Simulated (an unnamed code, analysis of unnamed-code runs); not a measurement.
# The self-interstitial F_i (6-fold void) in Ba2ZnF6 (I4/mmm) at charge −1, part 2 of 2

How does the lattice of Ba2ZnF6 (I4/mmm) respond to F_i (6-fold void) at charge −1, and which states lie at the filling edge? The model is a cell of 54 host atoms with 1 F put in.

unnamed code; plane-wave PAW DFT, PBEsol; relaxation and single points of a defect supercell at fixed charge in a uniform background.

So far: Starting point; Relaxation, PBEsol.

### Step 2. Relaxation, PBEsol (continued)

Level of this step: plane-wave PAW DFT, PBEsol; relaxation of all atoms of a defect supercell at fixed charge in a uniform background; PAW set soft_1 (unnamed code).

Step by step:

```csv
step,energy less that of the first step (eV),largest force component (eV/Å)
1,0.0000,5.0896
2,-2.8951,2.2869
3,-4.2236,0.9392
4,-4.7563,0.7495
5,-5.0250,0.6455
6,-5.2526,0.3190
7,-5.3467,0.0650
8,-5.3937,0.0776
9,-5.4196,0.1000
10,-5.4047,0.2716
11,-5.4354,0.0976
12,-5.4494,0.0156
13,-5.4494,0.0154
14,-5.4517,0.0142
15,-5.4520,0.0025
16,-5.4520,0.0025
```

Relaxation step 10 was tried and not accepted.

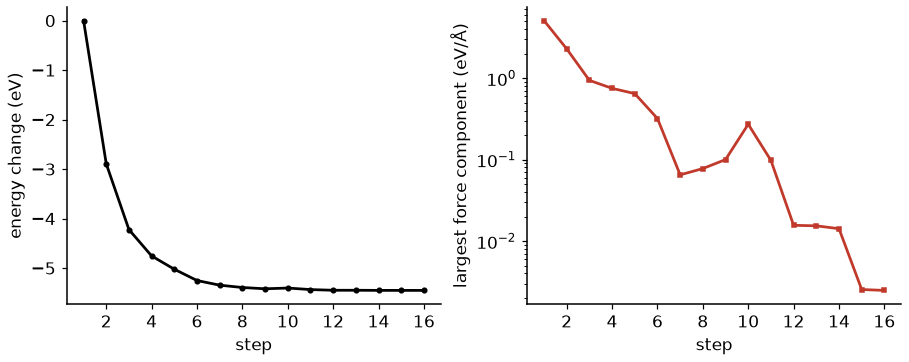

Energy and largest force along the relaxation.

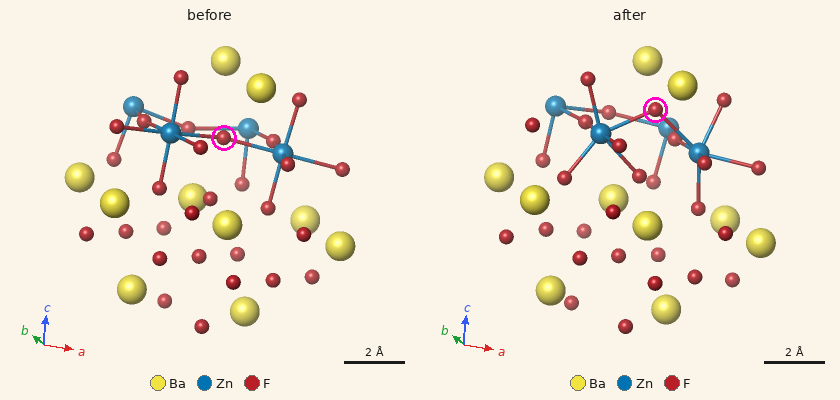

Before and after: the atoms that start within 5 Å of the centre. F27, which moves most, is ringed if it is among them.

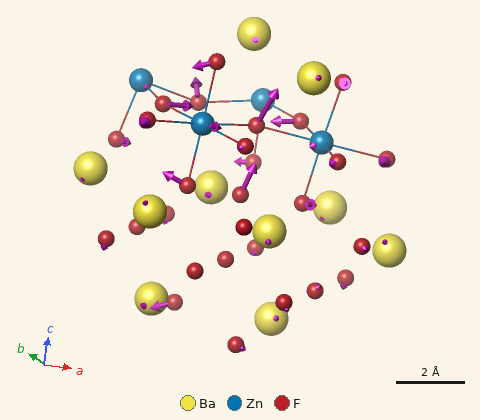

Displacements in the relaxation from the typed sites near the centre, exaggerated, the mean shift taken out; the longest in the cell stands for 1.12 Å.

The atoms that moved most (Å, from the sites as typed, ahead of the random displacement, the mean shift of all atoms taken out):

```csv
atom,dx,dy,dz,length
F27,-0.456,-0.001,1.023,1.120
F55,-0.127,-0.068,0.772,0.785
F33,0.089,-0.773,0.030,0.779
F36,-0.478,-0.029,-0.563,0.739
F6,0.072,0.646,-0.129,0.663
F9,0.467,-0.037,0.398,0.615
F50,0.147,0.560,0.160,0.600
F54,-0.489,0.339,0.030,0.596
```

The largest force component ends at 0.0025 eV/Å, within the tolerance of 0.01 eV/Å. The energy fell by 5.45 eV, counted from the randomly displaced start.

Neighbours of F55 at the end:

```
atom  distance (Å)
Zn48         2.058
Zn21         2.191
 F27         2.334
Ba37         2.487
 F23         2.507
Ba46         2.508
 F50         2.606
 F53         2.810
 F24         2.816
```

### Step 3. Single point

This run also reports how far each state near the gap is spread.

The input, qm1.point/input.yaml:

```yaml
crystal:
  checkpoint: "../qm1.relax_smeared.run"
  host: checkpoint
total_charge: -1
basis:
  ecutwfc: 420
  xc_grid: 2
hamiltonian:
  xc: pbesol
  pseudopotentials: { kind: paw, paw: { folder: soft_1 }, xc_functional: pbe }
kpoints:
  mp_grid: { grid: [1, 1, 1] }
scf:
  occupations: { method: fermi_dirac, width: 0.01 }
  max_iter: 60
output:
  forces: true
  eigenvalues: true
  charged_corrections:
    epsilon: [2.72, 2.72, 2.66]
    static_epsilon: [22.51, 22.51, 20.31]
    defect_position: [0.930564, 0.799821, 0.75]
  eigenstates: { localisation: true }
  populations: true
  band_densities: [{ bands: [v1, v1] }, { bands: [c1, c1] }]
  write_density: true
  write_potential: true
  volumetric_format: npy
checkpoint:
  read: "../qm1.relax_smeared.run"
  write: "../qm1.point.run"
  compress: false
  write_wavefunctions: false
  write_every: 100000
```

Started as:

```sh
dft run input.yaml --threads 4 --pin off --max-ram 11304MiB --backend cpu --events-out ev --progress --plain --runs-dir out
```

Numbers of over 12 decimals in the logs are rounded to 6 here.

What it wrote:

```text
[...]
crystal.checkpoint: the structure is that of <dir>, a `relax` run, at its step 16: its result, under pbesol at a charge of -1 e; 55 atoms read, 0 with a starting moment; crystal.structure_sha256 for this input is
[...]
Crystal: 55 atoms, lattice volume = 802.430 Å³
Basis set: ecut = 420 eV, 15695 PW (Γ), exchange–correlation on 120×180×120 points (8 copies of the dense FFT grid, shifted against one another)
Bands: 281, of which v1, the nominal top of the filled ones, is band 226 counted from 1 (225 counted from 0)
Symmetry: 1 space group operations
[...]
k-points: 1
[...]
SCF iter   1: F=—  HF=-119727.185083 eV  |F-HF|=—  |Δ(HF+E_count)|=         —  Δρ=1.98e-6  dr2=2.10e-8  ethr=1.47e-11  ⟨swp⟩=4.0  Hψ=691  notcnv=0
[...]
SCF iter   2: F=-119727.185083 eV  HF=-119727.185083 eV  |F-HF|=2.02e-9  |Δ(HF+E_count)|=  4.51e-10  Δρ=8.49e-7  dr2=6.28e-9  ethr=4.66e-12  ⟨swp⟩=7.0  Hψ=1503  notcnv=0
SCF 1 converged in 2 iterations: F = -119727.185083 eV  dr2 = 6.28e-9
[...]
SCF converged after 2 iterations
Free energy (F): -119727.185083 eV
[...]
Internal energy: -119727.185083 eV  (E = F + TS)
E sigma→0 (E₀):  -119727.185083 eV
Fermi energy:    8.061956 eV
[...]
--- Forces (eV/Å), atoms counted from 1 ---
  atom   1  Ba     0.00024725    -0.00007027     0.00021408
  atom   2  Ba    -0.00055575    -0.00144121    -0.00055088
  [... 18 atoms left out ...]
  atom  21  Zn    -0.00108688    -0.00227343     0.00030534
  [... 1 atom left out ...]
  atom  23  F      0.00036152    -0.00009218    -0.00030050
  [... 3 atoms left out ...]
  atom  27  F     -0.00074345     0.00017669     0.00054345
  [... 5 atoms left out ...]
  atom  33  F      0.00032400    -0.00003217     0.00060942
  [... 3 atoms left out ...]
  atom  37  Ba     0.00070398     0.00040558    -0.00002899
  [... 8 atoms left out ...]
  atom  46  Ba    -0.00040850     0.00049242    -0.00012992
  [... 1 atom left out ...]
  atom  48  Zn    -0.00020987     0.00249460     0.00068419
  [... 1 atom left out ...]
  atom  50  F      0.00041884     0.00057807     0.00034188
  [... 2 atoms left out ...]
  atom  53  F      0.00014417     0.00036594    -0.00018267
  [... 1 atom left out ...]
  atom  55  F      0.00004404     0.00057806    -0.00062971
  max |Σ_I F_I| component: 1.75e-5 eV/Å
[...]
F Makov-Payne    = n/a  (the rows are of the electrons' constant alone; dft place-levels tells what screens the charge)
[...]
--- Band table (eV) ---
[...]
--- Löwdin populations: 55 sites ---
  site symbol       q [e]
     0     Ba      8.2247
     1     Ba      8.2239
  [... 18 atoms left out ...]
    20     Zn     10.4716
  [... 1 atom left out ...]
    22      F      7.7431
  [... 3 atoms left out ...]
    26      F      7.7460
  [... 5 atoms left out ...]
    32      F      7.7499
  [... 3 atoms left out ...]
    36     Ba      8.2199
  [... 8 atoms left out ...]
    45     Ba      8.2223
  [... 1 atom left out ...]
    47     Zn     10.4623
  [... 1 atom left out ...]
    49      F      7.7440
  [... 2 atoms left out ...]
    52      F      7.7756
  [... 1 atom left out ...]
    54      F      7.7462
  spilling = 0.007938 (of n_electrons = 452.000000)
--- Band densities, each state counted as filled ---
  window                                       electrons  max residual (eV)  cut levels
  bands: [v1, v1]                               2.000000             3.3e-9           0
  bands: [c1, c1]                               2.000000             3.9e-5           0
```

Run time: 5.6 s. Hardware: 4 threads of Arm Neoverse V1, shared host; peak memory 1.1 GiB.

States next to the filling edge at the first k-point, on the run's own zero (eigenstates.tsv). The participation number counts the atoms that a state is spread over, of 55; bands count from 0.

| spin | band | energy (eV) | occupation | participation | largest share on | share |
| --- | --- | --- | --- | --- | --- | --- |
| both | 220 | 5.225 | 2.00 | 13.0 | Zn48 | 0.18 |
| both | 221 | 5.317 | 2.00 | 18.8 | Zn3 | 0.12 |
| both | 222 | 5.403 | 2.00 | 6.4 | Zn48 | 0.27 |
| both | 223 | 5.456 | 2.00 | 9.0 | F54 | 0.19 |
| both | 224 | 5.474 | 2.00 | 17.3 | Zn12 | 0.13 |
| both | 225 | 5.502 | 2.00 | 18.7 | Zn30 | 0.10 |
| both | 226 | 10.622 | 0.00 | 35.3 | Zn39 | 0.06 |
| both | 227 | 11.870 | 0.00 | 27.4 | Zn39 | 0.08 |
| both | 228 | 12.156 | 0.00 | 26.0 | Zn21 | 0.11 |
| both | 229 | 12.448 | 0.00 | 31.2 | Ba11 | 0.07 |
| both | 230 | 12.500 | 0.00 | 35.3 | Zn12 | 0.06 |

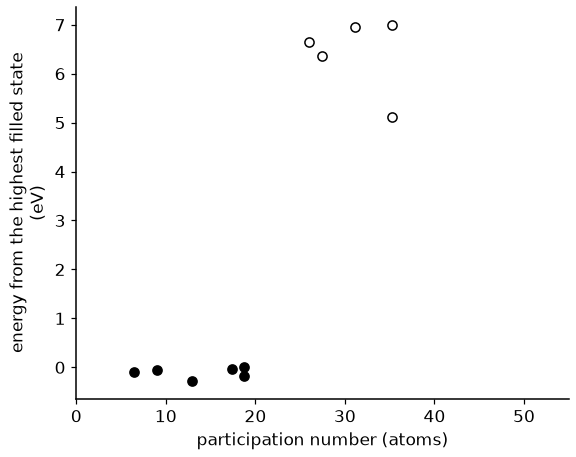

States next to the filling edge at the first k-point: energy against spread. Filled marks are occupied, open marks empty.

Under PBEsol at the zone centre alone, the highest filled state is spread over 19 of 55 atoms, and the lowest empty one, 5.12 eV above it, is spread over 35 of 55 atoms.

Valence electrons by atom (Löwdin), nearest atoms first, with the excess over far atoms of the same element, which can also hold differences between inequivalent host sites (the log counts sites from 0):

```csv
atom,distance from the centre (Å),electrons,excess
F55,0.79,7.746,-0.006
F53,2.04,7.776,0.024
Ba46,2.10,8.222,-0.001
Ba37,2.32,8.220,-0.003
F23,2.46,7.743,-0.009
F50,2.48,7.744,-0.008
Zn48,2.53,10.462,-0.014
Zn21,2.74,10.472,-0.005
```

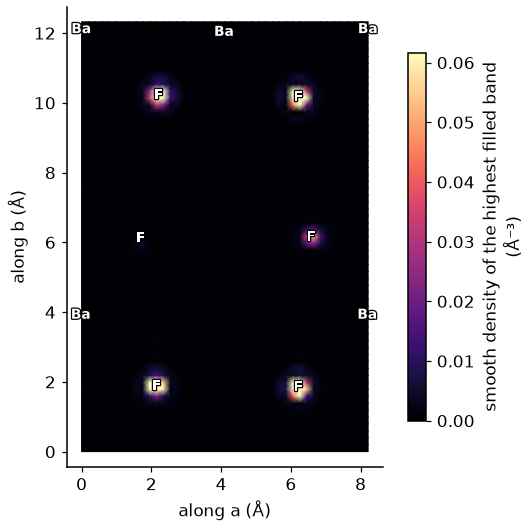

Smooth density of the highest filled band in the ab plane at fractional z = 0.750, through the centre, with atoms of Ba and F within 0.45 Å of it.

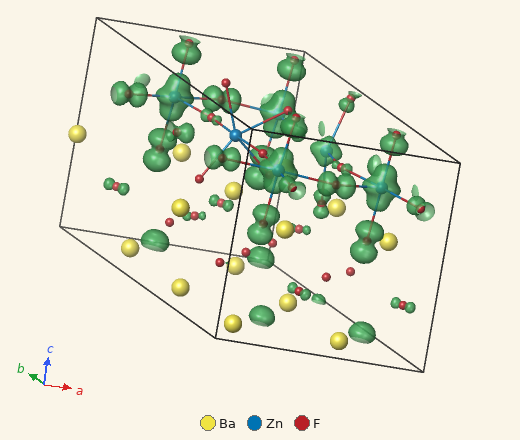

Surface of smooth density of the highest filled band = 0.026 Å⁻³, which holds about 70 % of the integral of its size.

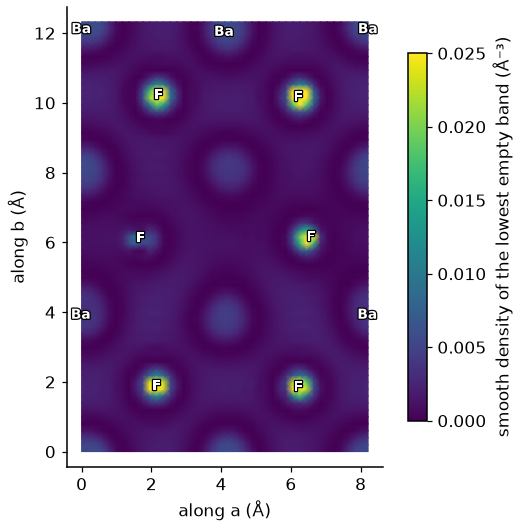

Smooth density of the lowest empty band in the ab plane at fractional z = 0.750, through the centre, with atoms of Ba and F within 0.45 Å of it.

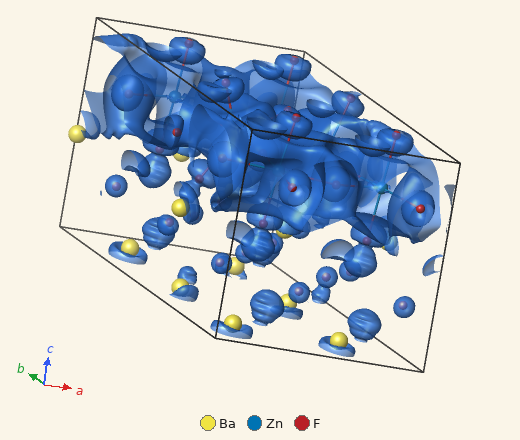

Surface of smooth density of the lowest empty band = 0.0027 Å⁻³, which holds about 70 % of the integral of its size.

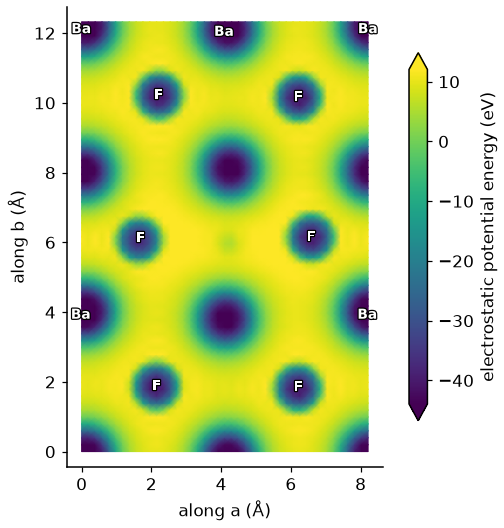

Electrostatic potential energy in the ab plane at fractional z = 0.750, through the centre, with atoms of Ba and F within 0.45 Å of it. With pseudopotentials it is smooth inside the atoms' cores, unlike the true potential.

### Step 4. Summary of results

```yaml
charge: −1
total_moment: none, the run has no spin polarisation
energy_gained_in_the_first_finished_relaxation_of_this_state_as_set_up: 5.45 eV, from the start as set up
largest_displacement_from_the_places_given_at_the_start: 1.12 Å
neighbours_of_f55: Zn 2.06, Zn 2.19, F 2.33, Ba 2.49, F 2.51, Ba 2.51 Å
highest_filled_state_at_the_first_k_point: spread over 19 of 55 atoms
lowest_empty_state_at_the_first_k_point: 5.12 eV above it, spread over 35 of 55 atoms
```

At charge −1 the cell relaxes by 5.45 eV from its start (a figure that depends in part on that start) in its first finished relaxation; after the last one (PBEsol) atoms stand up to 1.12 Å from the places given at the start; at the first k-point the highest filled state is spread over 19 of 55 atoms and the lowest empty one lies 5.12 eV above it. The energy fell by 5.452 eV from the randomly displaced start; against the sites as typed, F27 ends farthest off, by 1.12 Å, once the mean shift is taken out. F55 ends 0.79 Å from where it was put, so the defect's name tells the start alone. Atoms in the farther half of the cell moved by 0.11 Å (median): the host may distort by itself, the coarse k-points may move its atoms, or the cell is too small for the defect's strain, so these moves and energies may not be those of an isolated defect. Limits: sampling at the zone centre alone can move energies of charged and open-shell states by tenths of an eV or more in cells of this size; the images are only 8.2 Å apart; PBEsol makes the gap too small and tends to spread out bound carriers; spin–orbit coupling, which can matter with heavy atoms, is left out.

[Logs are printed without paths, hosts, clocks, repeated set-up lines and the standing remarks that a program may print on its own settings, such as how far it seeks lower states.]

[Hosts, paths, dates, database ids (printed as entryN), source tags and the programs' standing remarks are cut or masked in the printed files.]

[A defect's name tells the site on which it was built; relaxed atoms can leave that site.]

[For some hosts the program warned that the k-mesh of the response run may be too coarse for force constants and the static dielectric constant; such warnings are not shown here.]
